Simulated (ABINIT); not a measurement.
## Cs (Im-3m): phonons and their coupling to the electrons

How strong is the electron-phonon coupling in Cs (Im-3m)?

Main program and level: ABINIT 10.8.3; DFT PBE, scalar-relativistic, plane waves, PseudoDojo norm-conserving pseudopotentials.

## 1. Starting point

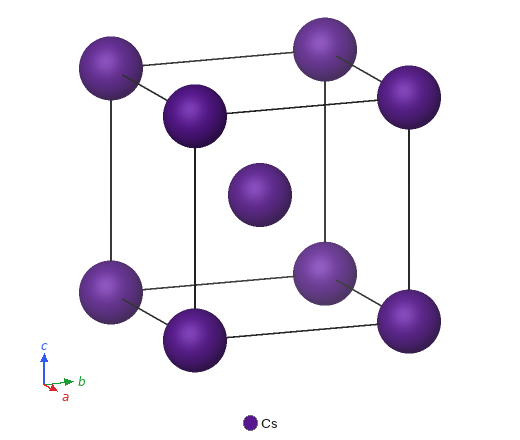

The starting structure, seen slightly off an axis (caesium purple). This picture shows the conventional cell, with its axes. Some periodic images of atoms are drawn too.

## 2. A probe with smearing

A first run with smearing and empty bands tells whether the crystal has a gap, which decides between fixed occupations and smearing later on.

File probe.abi:

```
# ground state
tolvrs 1.0d-08
prtden 1
prtwf 1

# basis, mesh and filling
ecut 19.0
ngkpt 4 4 4
nshiftk 1
shiftk 0.0 0.0 0.0
istwfk *1
occopt 7
tsmear 0.005
nband 10
nstep 100
diemac 9.0
prtebands 0
prtgsr 0

# cell and atoms
acell 3*1.0 Angstrom
rprim 
    -3.0335 3.0335 3.0335
    3.0335 -3.0335 3.0335
    3.0335 3.0335 -3.0335
ntypat 1
znucl 55
natom 1
typat 1
xred 
    0.0 0.0 0.0
pp_dirpath "./pseudo"
pseudos "Cs.upf"
```

Command:

```bash
> OMP_NUM_THREADS=1 mpirun -n 4 abinit probe.abi > probe.log
```

Numbers of over 12 decimals in the logs are rounded to 6 here.

probe.abo, the main output file:

```text
[banners, grids, parts of the stress and lines that vanish by symmetry left out]
- input  file    -> probe.abi
- output file    -> probe.abo
- root for input  files -> probei
[...]
Symmetries : space group Im -3 m (#229); Bravais cI (body-center cubic)
[...]
mpw =        3043          nfft =       64000          nkpt =           8
[...]
== DATASET  1 ==================================================================
[...]
cutoff_energies: {ecut:  19.0, pawecutdg:  -1.0, }
[...]
ETOT  1  -23.369817931801    -2.337E+01 1.600E-02 9.019E-01
 ETOT  2  -23.375240045471    -5.422E-03 1.698E-04 1.042E-01
 ETOT  3  -23.375249258275    -9.213E-06 5.583E-05 7.004E-03
 ETOT  4  -23.375249549245    -2.910E-07 6.398E-05 1.118E-03
 ETOT  5  -23.375249598172    -4.893E-08 3.673E-05 4.517E-05
 ETOT  6  -23.375249602954    -4.782E-09 3.694E-05 3.843E-07
 ETOT  7  -23.375249602982    -2.811E-11 2.057E-05 3.259E-08
 ETOT  8  -23.375249602984    -2.551E-12 1.961E-05 6.036E-10
 At SCF step    8       vres2   =  6.04E-10 < tolvrs=  1.00E-08 =>converged.
[...]
sigma(1 1)= -3.88524741E-06  sigma(3 2)=  0.00000000E+00
  sigma(2 2)= -3.88524741E-06  sigma(3 1)=  0.00000000E+00
  sigma(3 3)= -3.88524741E-06  sigma(2 1)=  0.00000000E+00
[...]
convergence: {deltae: -2.551E-12, res2:  6.036E-10, residm:  1.961E-05, diffor: null, }
etotal    :  -2.33752496E+01
[...]
sigma(1 1)= -3.88524741E-06  sigma(3 2)=  0.00000000E+00
  sigma(2 2)= -3.88524741E-06  sigma(3 1)=  0.00000000E+00
  sigma(3 3)= -3.88524741E-06  sigma(2 1)=  0.00000000E+00
[...]
- sigma(1 1)= -1.14307925E-01  sigma(3 2)=  0.00000000E+00
- sigma(2 2)= -1.14307925E-01  sigma(3 1)=  0.00000000E+00
- sigma(3 3)= -1.14307925E-01  sigma(2 1)=  0.00000000E+00
[...]
fcart     -0.0000000000E+00 -0.0000000000E+00 -0.0000000000E+00
           strten     -3.8852474108E-06 -3.8852474108E-06 -3.8852474108E-06
================================================================================

[key lines of the parts left out:]
pressure_GPa:   1.1431E-01
```

Elapsed: 3.9 s, on 4 MPI ranks of Arm Neoverse V1, shared host.

This step gave:

| Property | Result |
| --- | --- |
| volume per atom | 111.7 Å³ |
| pressure | 0.1143 GPa |
| gap on the k-mesh | 0 eV |

No gap opens on this mesh, so smearing is kept; the printed pressure holds the stress of the finite basis too.

## 3. Relaxation

The harmonic expansion needs vanishing forces, and a free crystal bears no stress, so cell and atoms are brought to rest. Stress is more sensitive to the basis than forces are: the last 3 Ha under the cutoff are smoothed with ecutsm, and the cutoff is raised above that of the later runs.

File relax.abi:

```
# relaxation
ionmov 2
optcell 2
dilatmx 1.08
ntime 40
tolmxf 1.0d-05
tolvrs 1.0d-14
prtwf 0
prtden 0
chksymtnons 0

# basis, mesh and filling
ecut 25.0
ecutsm 3.0
ngkpt 6 6 6
nshiftk 1
shiftk 0.0 0.0 0.0
istwfk *1
occopt 7
tsmear 0.01
nband 10
nstep 100
diemac 1000000.0
prtebands 0
prtgsr 0

# cell and atoms
acell 3*1.0 Angstrom
rprim 
    -3.0335 3.0335 3.0335
    3.0335 -3.0335 3.0335
    3.0335 3.0335 -3.0335
ntypat 1
znucl 55
natom 1
typat 1
xred 
    0.0 0.0 0.0
pp_dirpath "./pseudo"
pseudos "Cs.upf"
```

Command:

```bash
> OMP_NUM_THREADS=1 mpirun -n 4 abinit relax.abi > relax.log
```

relax.abo, the main output file:

```text
[banners, grids, parts of the stress and lines that vanish by symmetry left out]
- input  file    -> relax.abi
- output file    -> relax.abo
- root for input  files -> relaxi
[...]
Symmetries : space group Im -3 m (#229); Bravais cI (body-center cubic)
[...]
mpw =        5721          nfft =      125000          nkpt =          16
[...]
== DATASET  1 ==================================================================
[...]
cutoff_energies: {ecut:  25.0, pawecutdg:  -1.0, }
[...]
ETOT  1  -23.373166403487    -2.337E+01 1.750E-02 1.438E+00
 ETOT  2  -23.377257765611    -4.091E-03 5.499E-04 1.004E-01
 ETOT  3  -23.377260655726    -2.890E-06 1.682E-04 7.726E-03
 ETOT  4  -23.377260840285    -1.846E-07 1.108E-04 2.192E-03
 ETOT  5  -23.377260893867    -5.358E-08 3.378E-05 1.076E-04
[...]
At SCF step   11       vres2   =  7.15E-15 < tolvrs=  1.00E-14 =>converged.
[...]
sigma(1 1)= -3.35430333E-06  sigma(3 2)=  0.00000000E+00
  sigma(2 2)= -3.35430333E-06  sigma(3 1)=  0.00000000E+00
  sigma(3 3)= -3.35430333E-06  sigma(2 1)=  0.00000000E+00
[...]
convergence: {deltae:  3.340E-13, res2:  7.150E-15, residm:  4.309E-05, diffor: null, }
etotal    :  -2.33772609E+01
[...]
ETOT  1  -23.377261556128    -2.338E+01 4.212E-05 1.841E-03
[...]
At SCF step    9       vres2   =  1.71E-15 < tolvrs=  1.00E-14 =>converged.
[...]
sigma(1 1)= -3.33114155E-06  sigma(3 2)=  0.00000000E+00
  sigma(2 2)= -3.33114155E-06  sigma(3 1)=  0.00000000E+00
  sigma(3 3)= -3.33114155E-06  sigma(2 1)=  0.00000000E+00
[...]
convergence: {deltae: -1.371E-12, res2:  1.705E-15, residm:  1.306E-05, diffor: null, }
etotal    :  -2.33772617E+01
[...]
ETOT  1  -23.374828065927    -2.337E+01 1.604E-02 4.336E+01
[...]
At SCF step   12       vres2   =  1.43E-15 < tolvrs=  1.00E-14 =>converged.
[...]
sigma(1 1)= -1.26720645E-07  sigma(3 2)=  0.00000000E+00
  sigma(2 2)= -1.26720645E-07  sigma(3 1)=  0.00000000E+00
  sigma(3 3)= -1.26720645E-07  sigma(2 1)=  0.00000000E+00
[...]
convergence: {deltae:  5.613E-13, res2:  1.425E-15, residm:  2.697E-06, diffor: null, }
etotal    :  -2.33773199E+01
[...]
ETOT  1  -23.377315956925    -2.338E+01 2.940E-06 7.112E-02
[...]
ETOT  9  -23.377319968721     2.736E-13 4.385E-07 8.426E-14
 ETOT 10  -23.377319968719     2.146E-12 1.106E-06 6.603E-15
 At SCF step   10       vres2   =  6.60E-15 < tolvrs=  1.00E-14 =>converged.
[...]
sigma(1 1)= -5.32898170E-09  sigma(3 2)=  0.00000000E+00
  sigma(2 2)= -5.32898170E-09  sigma(3 1)=  0.00000000E+00
  sigma(3 3)= -5.32898170E-09  sigma(2 1)=  0.00000000E+00
[...]
convergence: {deltae:  2.146E-12, res2:  6.603E-15, residm:  1.106E-06, diffor: null, }
etotal    :  -2.33773200E+01
[...]
At Broyd/MD step   4, gradients are converged :
[...]
sigma(1 1)= -5.32898170E-09  sigma(3 2)=  0.00000000E+00
  sigma(2 2)= -5.32898170E-09  sigma(3 1)=  0.00000000E+00
  sigma(3 3)= -5.32898170E-09  sigma(2 1)=  0.00000000E+00
[...]
- sigma(1 1)= -1.56784055E-04  sigma(3 2)=  0.00000000E+00
- sigma(2 2)= -1.56784055E-04  sigma(3 1)=  0.00000000E+00
- sigma(3 3)= -1.56784055E-04  sigma(2 1)=  0.00000000E+00
[...]
fcart     -0.0000000000E+00 -0.0000000000E+00 -0.0000000000E+00
           strten     -5.3289816992E-09 -5.3289816991E-09 -5.3289816989E-09
================================================================================

[key lines of the parts left out:]
pressure_GPa:   1.5678E-04
Total energy (etotal) [Ha]= -2.33773199687192E+01
```

Wall time 37 s (4 MPI ranks); 2.5 min of CPU time.

Step by step:

```tsv
step	energy less that of the first step (eV)	largest force (eV/Å)	volume (Å³)
1	0.0000	0.0000	111.66
2	0.0000	0.0000	111.69
3	-0.0016	0.0000	116.84
4	-0.0016	0.0000	117.06
```

```tsv
conventional cell, symmetrised	before	after	change
a (Å)	6.067	6.163	+1.6 %
b (Å)	6.067	6.163	+1.6 %
c (Å)	6.067	6.163	+1.6 %
volume (Å³/atom)	111.66	117.06	+4.8 %
```

The relaxed structure:

```cif
data_structure
_symmetry_space_group_name_H-M 'P 1'
_symmetry_Int_Tables_number 1
_cell_length_a 5.3375
_cell_length_b 5.3375
_cell_length_c 5.3375
_cell_angle_alpha 109.471
_cell_angle_beta 109.471
_cell_angle_gamma 109.471
_cell_volume 117.06
loop_
_atom_site_label
_atom_site_type_symbol
_atom_site_fract_x
_atom_site_fract_y
_atom_site_fract_z
_atom_site_occupancy
Cs1 Cs 0.00000 0.00000 0.00000 1
```

This step gave:

- volume per atom: 117.1 Å³
- pressure: 1.57e-4 GPa

The volume changes by +4.8 % in this run and stands +4.8 % from the first cell.

## 4. Self-consistent run for the response

First-order wavefunctions inherit every error of the ground state, hence the very tight tolvrs. Smearing stays on, as the first look found no gap above 0.3 eV.

File gs.abi:

```
# ground state
tolvrs 1.0d-16
prtden 1
prtwf 1

# basis, mesh and filling
ecut 19.0
ngkpt 8 8 8
nshiftk 1
shiftk 0.0 0.0 0.0
istwfk *1
occopt 7
tsmear 0.01
nband 10
nstep 100
diemac 1000000.0
prtebands 0
prtgsr 0

# cell and atoms
acell 3*1.0 Angstrom
rprim 
    -3.081617079 3.081617079 3.081617079
    3.081617079 -3.081617079 3.081617079
    3.081617079 3.081617079 -3.081617079
ntypat 1
znucl 55
natom 1
typat 1
xred 
    0.0 0.0 0.0
pp_dirpath "./pseudo"
pseudos "Cs.upf"
```

Command:

```bash
> OMP_NUM_THREADS=1 mpirun -n 4 abinit gs.abi > gs.log
```

gs.abo, the main output file:

```text
[banners, grids, parts of the stress and lines that vanish by symmetry left out]
- input  file    -> gs.abi
- output file    -> gs.abo
- root for input  files -> gsi
[...]
Symmetries : space group Im -3 m (#229); Bravais cI (body-center cubic)
[...]
mpw =        3156          nfft =       64000          nkpt =          29
[...]
== DATASET  1 ==================================================================
[...]
cutoff_energies: {ecut:  19.0, pawecutdg:  -1.0, }
[...]
ETOT  1  -23.373639543355    -2.337E+01 1.728E-02 7.356E-01
 ETOT  2  -23.377368793046    -3.729E-03 2.679E-03 6.275E-02
 ETOT  3  -23.377371410441    -2.617E-06 3.325E-04 4.895E-03
 ETOT  4  -23.377371597446    -1.870E-07 1.017E-04 1.567E-03
 ETOT  5  -23.377371669904    -7.246E-08 6.536E-05 9.395E-05
[...]
ETOT 11  -23.377371677313     6.750E-13 5.424E-06 4.207E-15
 ETOT 12  -23.377371677314    -9.912E-13 1.052E-05 6.766E-17
 At SCF step   12       vres2   =  6.77E-17 < tolvrs=  1.00E-16 =>converged.
[...]
sigma(1 1)=  1.80721766E-07  sigma(3 2)=  0.00000000E+00
  sigma(2 2)=  1.80721766E-07  sigma(3 1)=  0.00000000E+00
  sigma(3 3)=  1.80721766E-07  sigma(2 1)=  0.00000000E+00
[...]
convergence: {deltae: -9.912E-13, res2:  6.766E-17, residm:  1.052E-05, diffor: null, }
etotal    :  -2.33773717E+01
[...]
sigma(1 1)=  1.80721766E-07  sigma(3 2)=  0.00000000E+00
  sigma(2 2)=  1.80721766E-07  sigma(3 1)=  0.00000000E+00
  sigma(3 3)=  1.80721766E-07  sigma(2 1)=  0.00000000E+00
[...]
- sigma(1 1)=  5.31701791E-03  sigma(3 2)=  0.00000000E+00
- sigma(2 2)=  5.31701791E-03  sigma(3 1)=  0.00000000E+00
- sigma(3 3)=  5.31701791E-03  sigma(2 1)=  0.00000000E+00
[...]
fcart     -0.0000000000E+00 -0.0000000000E+00 -0.0000000000E+00
           strten      1.8072176555E-07  1.8072176555E-07  1.8072176555E-07
================================================================================

[key lines of the parts left out:]
pressure_GPa:  -5.3170E-03
```

The job ended after 12 s (4 MPI ranks).

Numbers from this step:

```yaml
pressure: -0.005317 GPa
```

The cell stands at -0.0053 GPa, close enough for phonons.

(Part 1 of 5 ends here.)

[Host names and launcher messages were left out of these logs when they were recorded.]

[Logs are printed without paths, hosts, clocks, repeated set-up lines and the standing remarks that a program may print on its own settings, such as how far it seeks lower states.]

[Hosts, paths, dates, database ids (printed as entryN), source tags and the programs' standing remarks are cut or masked in the printed files.]
